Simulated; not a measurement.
# The vacancy V_O (site 1) in LiLaO2 (P2_1/c) at charge +1

Aim: the structure, spin and electronic states of V_O (site 1) in LiLaO2 (P2_1/c) with charge +1. The model is a cell of 64 host atoms with 1 O taken out.

Main program and level: unnamed code; plane-wave PAW DFT, PBEsol; relaxation and single points of a defect supercell at fixed charge in a uniform background.

## 1. Starting point

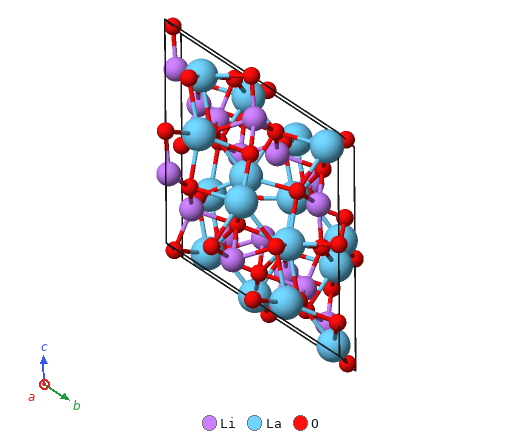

The cell as given, slightly off an axis (lithium purple, lanthanum blue, oxygen red). Bonds to atoms that aren't drawn are left out. Some periodic images of atoms are drawn too.

The cell holds 63 atoms: 16 Li, 16 La and 31 O. Its edges and angles: a = 10.981 Å, b = 9.563 Å, c = 10.981 Å, α = 111.2°, β = 111.8°, γ = 111.1°. It derives from LiLaO2 (space group P2_1/c). Nearest the centre at fractional (0.417, 0.315, 0.529): Li1 at 1.91 Å, Li7 at 1.99 Å, La23 at 2.41 Å, La25 at 2.45 Å, La17 at 2.50 Å, Li12 at 2.87 Å, O40 at 3.02 Å, O42 at 3.11 Å. The cell carries charge +1.

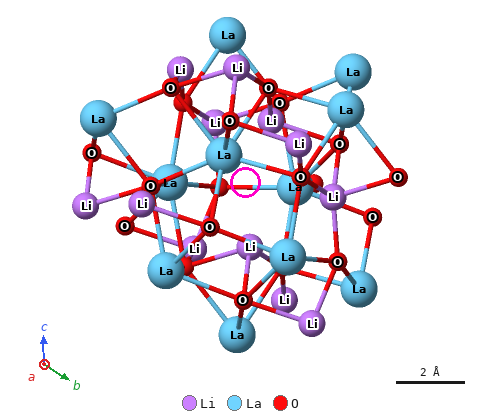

The atoms within 5 Å of the centre. A ring marks the centre wherever it is empty.

Known beforehand: the electronic dielectric constant, (4.50, 4.58, 4.51), and the static one, principal values (19.87, 20.07, 24.42), from a response run on this crystal (DFPT, PBEsol) at that run's own cell.

The cell's shortest repeat is 9.6 Å.

The run is spin-polarised, with the moment locked to 1 μB.

## 2. Relaxation, PBEsol

Each atom starts 0.05 Å or so off its site in a random direction. Forces are taken at one point at (¼, ¼, ¼). The cell holds 1 electron fewer than the neutral one, with a uniform background that keeps it neutral on the whole. The electron count is odd, so at least one spin is unpaired; this run locks the moment at 1 μB.

qp1_M1.relax/input.yaml reads:

```yaml
crystal:
  lattice:
    - [-7.10172383, 6.15869257, 5.67639954]
    - [4.55785073, -6.15869257, 5.72242795]
    - [7.10172383, 6.15869257, -5.67639954]
  atoms:
    - { symbol: Li, position: [0.33570452, 0.3238903, 0.34722589] }
    - { symbol: Li, position: [0.33570452, 0.8238903, 0.84722589] }
    - { symbol: Li, position: [0.83570452, 0.3238903, 0.84722589] }
    - { symbol: Li, position: [0.83570452, 0.8238903, 0.34722589] }
    - { symbol: Li, position: [0.02333559, 0.4261097, 0.26181421] }
    - { symbol: Li, position: [0.02333559, 0.9261097, 0.76181421] }
    - { symbol: Li, position: [0.52333559, 0.4261097, 0.76181421] }
    - { symbol: Li, position: [0.52333559, 0.9261097, 0.26181421] }
    - { symbol: Li, position: [0.16429548, 0.1761097, 0.65277411] }
    - { symbol: Li, position: [0.16429548, 0.6761097, 0.15277411] }
    - { symbol: Li, position: [0.66429548, 0.1761097, 0.15277411] }
    - { symbol: Li, position: [0.66429548, 0.6761097, 0.65277411] }
    - { symbol: Li, position: [0.47666441, 0.0738903, 0.73818579] }
    - { symbol: Li, position: [0.47666441, 0.5738903, 0.23818579] }
    - { symbol: Li, position: [0.97666441, 0.0738903, 0.23818579] }
    - { symbol: Li, position: [0.97666441, 0.5738903, 0.73818579] }
    - { symbol: La, position: [0.31346854, 0.49787746, 0.61403179] }
    - { symbol: La, position: [0.31346854, 0.99787746, 0.11403179] }
    - { symbol: La, position: [0.81346854, 0.49787746, 0.11403179] }
    - { symbol: La, position: [0.81346854, 0.99787746, 0.61403179] }
    - { symbol: La, position: [0.11615433, 0.25212254, 0.06559107] }
    - { symbol: La, position: [0.11615433, 0.75212254, 0.56559107] }
    - { symbol: La, position: [0.61615433, 0.25212254, 0.56559107] }
    - { symbol: La, position: [0.61615433, 0.75212254, 0.06559107] }
    - { symbol: La, position: [0.18653146, 0.00212254, 0.38596821] }
    - { symbol: La, position: [0.18653146, 0.50212254, 0.88596821] }
    - { symbol: La, position: [0.68653146, 0.00212254, 0.88596821] }
    - { symbol: La, position: [0.68653146, 0.50212254, 0.38596821] }
    - { symbol: La, position: [0.38384567, 0.24787746, 0.93440893] }
    - { symbol: La, position: [0.38384567, 0.74787746, 0.43440893] }
    - { symbol: La, position: [0.88384567, 0.24787746, 0.43440893] }
    - { symbol: La, position: [0.88384567, 0.74787746, 0.93440893] }
    - { symbol: O, position: [0.12729314, 0.05250471, 0.16469353] }
    - { symbol: O, position: [0.12729314, 0.55250471, 0.66469353] }
    - { symbol: O, position: [0.62729314, 0.05250471, 0.66469353] }
    - { symbol: O, position: [0.62729314, 0.55250471, 0.16469353] }
    - { symbol: O, position: [0.11218881, 0.19749529, 0.82478842] }
    - { symbol: O, position: [0.11218881, 0.69749529, 0.32478842] }
    - { symbol: O, position: [0.61218881, 0.19749529, 0.32478842] }
    - { symbol: O, position: [0.61218881, 0.69749529, 0.82478842] }
    - { symbol: O, position: [0.37270686, 0.44749529, 0.83530647] }
    - { symbol: O, position: [0.37270686, 0.94749529, 0.33530647] }
    - { symbol: O, position: [0.87270686, 0.44749529, 0.33530647] }
    - { symbol: O, position: [0.87270686, 0.94749529, 0.83530647] }
    - { symbol: O, position: [0.38781119, 0.30250471, 0.17521158] }
    - { symbol: O, position: [0.38781119, 0.80250471, 0.67521158] }
    - { symbol: O, position: [0.88781119, 0.30250471, 0.67521158] }
    - { symbol: O, position: [0.88781119, 0.80250471, 0.17521158] }
    - { symbol: O, position: [0.08328271, 0.18499896, 0.47130777] }
    - { symbol: O, position: [0.08328271, 0.68499896, 0.97130777] }
    - { symbol: O, position: [0.58328271, 0.18499896, 0.97130777] }
    - { symbol: O, position: [0.58328271, 0.68499896, 0.47130777] }
    - { symbol: O, position: [0.28630881, 0.06500104, 0.64828375] }
    - { symbol: O, position: [0.28630881, 0.56500104, 0.14828375] }
    - { symbol: O, position: [0.78630881, 0.06500104, 0.14828375] }
    - { symbol: O, position: [0.78630881, 0.56500104, 0.64828375] }
    - { symbol: O, position: [0.41671729, 0.31500104, 0.52869223] }
    - { symbol: O, position: [0.41671729, 0.81500104, 0.02869223] }
    - { symbol: O, position: [0.91671729, 0.31500104, 0.02869223] }
    - { symbol: O, position: [0.91671729, 0.81500104, 0.52869223] }
    - { symbol: O, position: [0.21369119, 0.43499896, 0.35171625] }
    - { symbol: O, position: [0.21369119, 0.93499896, 0.85171625] }
    - { symbol: O, position: [0.71369119, 0.43499896, 0.85171625] }
    - { symbol: O, position: [0.71369119, 0.93499896, 0.35171625] }
  supercell: [1, 1, 1]
  defects: [{ vacancy: 56 }]
total_charge: 1
basis:
  ecutwfc: 420
  xc_grid: 2
hamiltonian:
  xc: pbesol
kpoints:
  mp_grid: { grid: [1, 1, 1], shift: [0.25, 0.25, 0.25] }
magnetization:
  spin_polarized: true
  initial_magnetization: 1
  spin_locking: { lock_magnetization: hard }
scf:
  occupations: { method: fixed }
  max_iter: 100
output:
  forces: true
  charged_corrections:
    epsilon: [4.5, 4.58, 4.51]
    static_epsilon: [[20.94, 0.0, 1.74], [0.0, 19.87, 0.0], [1.74, 0.0, 23.55]]
relax:
  f_tol: 0.02
  max_steps: 80
  random_displacement: { amplitude: 0.05, seed: 8486 }
checkpoint:
  write: "../qp1_M1.relax.run"
  compress: false
  write_wavefunctions: true
  write_every: 100000
```

Started as:

```sh
dft run input.yaml --threads 4 --pin off --max-ram 7536MiB --backend cpu --events-out ev --progress --plain --runs-dir out
```

Numbers of over 12 decimals in the logs are rounded to 6 here.

Output:

```text
[... repeated set-up lines and file paths are left out, and long positions are rounded to six places ...]
Engine: dft, aarch64-unknown-linux-gnu
Pseudopotentials: kind: paw
Pseudopotential: Li, paw, valence charge 3, recommended cutoff 420 eV (normal), Li.paw
Pseudopotential: La, paw, valence charge 11, recommended cutoff 420 eV (normal), La.paw
Pseudopotential: O, paw, valence charge 6, recommended cutoff 420 eV (normal), O.paw
Functional definition: PBEsol
  exchange = pbesol_x
  correlation = pbesol_c
Crystal: 63 atoms, lattice volume = 819.245 Å³
Basis set: ecut = 420 eV, 16015 PW (Γ), exchange–correlation on 150×128×150 points (8 copies of the dense FFT grid, shifted against one another)
Bands: 268, of which v1, the nominal top of the filled ones, is band 205 counted from 1 (204 counted from 0)
Symmetry: 1 space group operations
k-points: 1
Non-local potential: Li, projectors of the file, l = 0: 3, l = 1: 2, l = 2: 1
Non-local potential: La, projectors of the file, l = 0: 3, l = 1: 2, l = 2: 2, l = 3: 3
Non-local potential: O, projectors of the file, l = 0: 2, l = 1: 2, l = 2: 1
PAW form: soft (Blöchl's): semilocal exchange-correlation on the pseudo side does not see the compensation charge
PAW frozen core: La, regenerated for the run's functional, and the local potential with it (the file was generated under x = pbe(κ = 0.804, μ = 0.219515), c = pbe(β = 0.066725))
PAW frozen core: O, regenerated for the run's functional, and the local potential with it (the file was generated under x = pbe(κ = 0.804, μ = 0.219515), c = pbe(β = 0.066725))
PAW one-centre angular grid: Li, 110 points (default); XC on 64 Gauss nodes
PAW one-centre angular grid: La, 590 points (default); XC on 64 Gauss nodes
PAW one-centre angular grid: O, 110 points (default); XC on 64 Gauss nodes
Initial density: superposition of atomic densities (chi_scale 0.1, normalization cell, long waves kept (reshape's long-wave potential 0.23 eV rms))
Starting moments: Σ|m| = 1 μB on 63 of 63 sites
Initial wavefunctions: pseudopotential atomic-orbital guess
Functional: x = pbesol(κ = 0.804, μ = 0.123457), c = pbesol(β = 0.046)
SCF iter   1: F=—  HF=-119328.589268 eV  |F-HF|=—  |Δ(HF+E_count)|=         —  Δρ=3.27e-2 (↑3.27e-2 ↓3.21e-2)  dr2=3.58e1  dr2_m=6.17e-2  M=1.000 μB ∫|m|=1.042 μB  β_m=0.30  ethr=3.10e-3  ⟨swp⟩=4.0  Hψ=1770  notcnv=0  defer=118
preconditioner: auto → Resta (q_TF=auto, 2.430 Å⁻¹)  ε∞=5.9  [insulator: Δε(μ)=1.059 eV  Ē_g=10.896 eV  n_scr=194 (ndim 8)  ℏωp=24.1 eV  f_vac=0.000  ε∞_Penn≈5.9]
spin=Collinear: Resta preconditioning applied to the charge; magnetization (m = ρ↑ − ρ↓) channel mixes plain (no charge-response kernel on spin).
SCF iter   2: F=—  HF=-119323.293412 eV  |F-HF|=—  |Δ(HF+E_count)|=    5.30e0  Δρ=1.50e-2 (↑1.46e-2 ↓1.50e-2)  dr2=9.03e0  dr2_m=3.64e-2  M=1.000 μB ∫|m|=1.039 μB  β_m=0.39  ethr=3.10e-3  ⟨swp⟩=4.5  Hψ=765  notcnv=0  defer=122
SCF iter   3: F=—  HF=-119322.555316 eV  |F-HF|=—  |Δ(HF+E_count)|=   7.38e-1  Δρ=8.81e-3 (↑8.57e-3 ↓8.81e-3)  dr2=3.30e0  dr2_m=1.14e-2  M=1.000 μB ∫|m|=1.035 μB  β_m=0.63  ethr=2.21e-3  ⟨swp⟩=4.0  Hψ=574  notcnv=0  defer=123
SCF iter   4: F=—  HF=-119322.309946 eV  |F-HF|=—  |Δ(HF+E_count)|=   2.45e-1  Δρ=1.86e-3 (↑1.85e-3 ↓1.86e-3)  dr2=1.36e-1  dr2_m=2.42e-4  M=1.000 μB ∫|m|=1.040 μB  β_m=0.74  ethr=8.08e-4  ⟨swp⟩=4.5  Hψ=846  notcnv=0  defer=123
SCF iter   5: F=—  HF=-119322.344684 eV  |F-HF|=—  |Δ(HF+E_count)|=   3.47e-2  Δρ=1.53e-3 (↑1.53e-3 ↓1.51e-3)  dr2=6.85e-2  dr2_m=4.96e-5  M=1.000 μB ∫|m|=1.042 μB  β_m=0.66  ethr=3.33e-5  ⟨swp⟩=5.0  Hψ=822  notcnv=0  defer=123
SCF iter   6: F=—  HF=-119322.339050 eV  |F-HF|=—  |Δ(HF+E_count)|=   5.63e-3  Δρ=3.93e-4 (↑3.77e-4 ↓3.93e-4)  dr2=4.44e-3  dr2_m=1.36e-5  M=1.000 μB ∫|m|=1.041 μB  β_m=0.74  ethr=1.67e-5  ⟨swp⟩=3.5  Hψ=800  notcnv=0  defer=123
SCF iter   7: F=—  HF=-119322.340570 eV  |F-HF|=—  |Δ(HF+E_count)|=   1.52e-3  Δρ=1.14e-4 (↑1.14e-4 ↓1.13e-4)  dr2=5.41e-4  dr2_m=4.16e-7  M=1.000 μB ∫|m|=1.041 μB  β_m=0.83  ethr=1.09e-6  ⟨swp⟩=2.0  Hψ=844  notcnv=0  defer=123
SCF iter   8: F=—  HF=-119322.340753 eV  |F-HF|=—  |Δ(HF+E_count)|=   1.82e-4  Δρ=5.46e-5 (↑5.40e-5 ↓5.46e-5)  dr2=9.69e-5  dr2_m=8.49e-8  M=1.000 μB ∫|m|=1.041 μB  β_m=0.84  ethr=1.32e-7  ⟨swp⟩=2.0  Hψ=795  notcnv=0  defer=123
SCF iter   9: F=—  HF=-119322.340757 eV  |F-HF|=—  |Δ(HF+E_count)|=   4.53e-6  Δρ=3.97e-5 (↑3.97e-5 ↓3.96e-5)  dr2=4.72e-5  dr2_m=1.92e-8  M=1.000 μB ∫|m|=1.041 μB  β_m=0.72  ethr=2.37e-8  ⟨swp⟩=2.0  Hψ=758  notcnv=0  defer=123
SCF iter  10: F=-119322.340751 eV  HF=-119322.340751 eV  |F-HF|=3.75e-7  |Δ(HF+E_count)|=   6.60e-6  Δρ=5.95e-6 (↑5.85e-6 ↓5.95e-6)  dr2=1.48e-6  dr2_m=3.50e-9  M=1.000 μB ∫|m|=1.041 μB  ethr=2.44e-9  ⟨swp⟩=2.5  Hψ=1557  notcnv=0
SCF 1 converged in 10 iterations: F = -119322.340751 eV  dr2 = 1.48e-6
  greatest PAW one-centre occupation: 1.000 electrons in one spin orbital (limit 2), on the Li atom at site 8 (counted from 0), in its partial waves of l = 0
relax step   1: F+E_penalty+E_count = -119322.34075091 eV  Δ(F+E_penalty+E_count) = +0.000e0 eV  max|allowed force component| = 1.431e0 eV/Å  Δτ_max = 0.0000 Å  (10 SCF iters, dr2 threshold 1.00e-5 eV, accepted)
[...]
relax step  15: F+E_penalty+E_count = -119323.57186724 eV  Δ(F+E_penalty+E_count) = -9.859e-3 eV  max|allowed force component| = 3.753e-2 eV/Å  Δτ_max = 0.0967 Å  (9 SCF iters, accepted)
relax step  16: F+E_penalty+E_count = -119323.57886799 eV  Δ(F+E_penalty+E_count) = -7.001e-3 eV  max|allowed force component| = 3.543e-2 eV/Å  Δτ_max = 0.1000 Å  (8 SCF iters, accepted)
relax step  17: F+E_penalty+E_count = -119323.58625010 eV  Δ(F+E_penalty+E_count) = -7.382e-3 eV  max|allowed force component| = 8.391e-2 eV/Å  Δτ_max = 0.1465 Å  (8 SCF iters, accepted)
relax step  18: F+E_penalty+E_count = -119323.58462960 eV  Δ(F+E_penalty+E_count) = +1.621e-3 eV  max|allowed force component| = 7.803e-2 eV/Å  Δτ_max = 0.0914 Å  (7 SCF iters, dr2 threshold 6.27e-6 eV, rejected (line search))
relax step  19: F+E_penalty+E_count = -119323.58986199 eV  Δ(F+E_penalty+E_count) = -3.612e-3 eV  max|allowed force component| = 3.397e-2 eV/Å  Δτ_max = 0.0457 Å  (8 SCF iters, accepted)
[...]
relax step  20: F+E_penalty+E_count = -119323.59272335 eV  Δ(F+E_penalty+E_count) = -2.861e-3 eV  max|allowed force component| = 1.899e-2 eV/Å  Δτ_max = 0.0988 Å  (8 SCF iters, accepted)
NSCF: frozen V_eff on 1 k-points
the band table was solved once a step of the walk had ended and its energy, with any forces and stress, was formed, with the checks that follow a solve (2809 applications of the Hamiltonian). They found nothing against the state; [...]
SCF converged after 8 iterations
Stability checked in part: among states of this total moment the steps that led to this state did not find it unstable. No probe was made; neither looks for a lower state of another moment (fixed_total_moment; see scf.lower_state_search)
Magnetization: 1.0000 μB (205.0000 up, 204.0000 down)
Absolute magnetization: 1.0293 μB (∫|ρ↑−ρ↓|, with the PAW one-centre terms)
Spin contamination: 0.0020 ħ² per cell (⟨S²⟩ above its minimum at these occupations)
Per-site moments (μB) at R_I (Å): [(0.015336, 0.799626), (3.106128376918298e-5, 0.783151), (7.07156604645061e-6, 0.770409), [... 60 left out ...]
Free energy (F): -119323.592723 eV
Harris-Foulkes:  -119323.592723 eV  (|F-HF|=4.83e-9)
Internal energy: -119323.592723 eV  (E = F + TS)
E sigma→0 (E₀):  -119323.592723 eV
Fermi energy:    10.829165 (↑ 10.829165, ↓ 8.460481) eV
--- Per-component energies (eV) ---
  E_band       = -1318.197488
  E_kinetic    = 8882.364865
  E_local      = -16292.365655  (includes V_loc(G=0)·N_el)
  E_nonlocal   = 2533.833892
  E_hartree    = 5710.481413
  E_xc         = -4677.303083
  E_vxc        = -5521.257776  (∫ρ·V_xc dr)
  E_paw        = -90301.679005  (= ΣΔE_a)
  E_vpaw       = -2341.813631  (= ΣTr[D̂ρ^β])
  E_aug_tail   = 0.075028  (compensation charges beyond the density's cutoff)
  E_ewald      = -25182.806255
  E_core_change = 3.806076  (= ΣΔE_core)
  E_smearing   = -0.000000  (= −TS)
  E_closure    = 0.000000  (closes the sum)
  E_deformation_potential = 20.501500  (in the stress; not in F)
  Σ components = -119323.592723   (vs F -119323.592723, Δ=0.00e0)
--- Forces (eV/Å), atoms counted from 1 ---
  atom   1  Li    -0.00467272    -0.00308114    -0.00875188
  atom   2  Li    -0.00177731    -0.00212360     0.00117795
  [... 4 atoms left out ...]
  atom   7  Li    -0.00192494     0.00196459    -0.00123290
  [... 4 atoms left out ...]
  atom  12  Li     0.00029367     0.00192123     0.00036091
  [... 4 atoms left out ...]
  atom  17  La    -0.00351353    -0.00861949    -0.00526845
  [... 5 atoms left out ...]
  atom  23  La     0.00951512     0.00200891    -0.00324659
  [... 1 atom left out ...]
  atom  25  La     0.00067332    -0.01757858     0.00206739
  [... 7 atoms left out ...]
  atom  33  O      0.00371215     0.00151547     0.00178022
  [... 6 atoms left out ...]
  atom  40  O      0.00180640    -0.00139973    -0.00257159
  [... 1 atom left out ...]
  atom  42  O     -0.00162169     0.00393646    -0.00262104
  [... 6 atoms left out ...]
  atom  49  O      0.00150241     0.01176233    -0.00185844
  [... 14 atoms left out ...]
  max |Σ_I F_I| component: 4.34e-5 eV/Å
--- Charged-cell corrections in eV (Makov–Payne, q = +1.000 e, ε = [[20.940, 0.000, 1.740], [0.000, 19.870, 0.000], [1.740, 0.000, 23.550]]) ---
  F (periodic)     = -119323.592723  (uncorrected; the corrections below are reported, never added to it)
  E_corr1          = +0.103348  (monopole, q²α_M/2ε̄L, of the cell on which ε is isotropic)
  F Makov-Payne    = -119323.489375  (F + E_corr1; no measured alignment; for a localised charge, not one spread in a band: unchecked)
  no potential alignment in this run, which stands beside a crystal: run the host's input off dft write-host-input, and read the two finished runs by dft place-levels (neither reads a slab, a wire or a sheet, whose cell leaves a vacuum)
--- Band table (eV) ---
  k-point 0 ↑: bands = ["-34.3524", "-34.1503", "-34.0671", "-34.0558", [... 260 left out ...] "13.9350", "13.9448", "13.9503", "13.9536"]
  k-point 0 ↓: bands = ["-34.3281", "-34.1157", "-34.0671", "-34.0546", [... 260 left out ...] "13.9434", "13.9534", "13.9564", "13.9625"]
--- Relaxed structure (20 steps of the walk, 17 accepted, 0 SCFs on fresh bases) ---
  F+E_penalty+E_count = -119323.59272335 eV   max|allowed force component| = 1.899e-2 eV/Å
  atoms:
    - { symbol: Li, position: [0.392968, 0.420273, 0.367238] }
    - { symbol: Li, position: [0.337026, 0.831116, 0.853086] }
    [... 4 atoms left out ...]
    - { symbol: Li, position: [0.520842, 0.427558, 0.776756] }
    [... 4 atoms left out ...]
    - { symbol: Li, position: [0.673164, 0.685365, 0.656544] }
    [... 4 atoms left out ...]
    - { symbol: La, position: [0.311430, 0.508433, 0.615803] }
    [... 5 atoms left out ...]
    - { symbol: La, position: [0.629684, 0.252629, 0.570157] }
    [... 1 atom left out ...]
    - { symbol: La, position: [0.174334, -0.013099, 0.373955] }
    [... 7 atoms left out ...]
    - { symbol: O, position: [0.113844, 0.035804, 0.154608] }
    [... 6 atoms left out ...]
    - { symbol: O, position: [0.603442, 0.686792, 0.815063] }
    [... 1 atom left out ...]
    - { symbol: O, position: [0.381458, 0.968960, 0.350654] }
    [... 6 atoms left out ...]
    - { symbol: O, position: [0.089900, 0.189427, 0.467940] }
    [... 14 atoms left out ...]
```

Run time: 5.8 min. Hardware: 4 threads of Arm Neoverse V2, shared host; peak memory 2.7 GiB.

[end of part 1 of 2]

[Logs are printed without paths, hosts, clocks, repeated set-up lines and the standing remarks that a program may print on its own settings, such as how far it seeks lower states.]

[Hosts, paths, dates, database ids (printed as entryN), source tags and the programs' standing remarks are cut or masked in the printed files.]

[A defect's name tells the site on which it was built; relaxed atoms can leave that site.]

[For some hosts the program warned that the k-mesh of the response run may be too coarse for force constants and the static dielectric constant; such warnings are not shown here.]
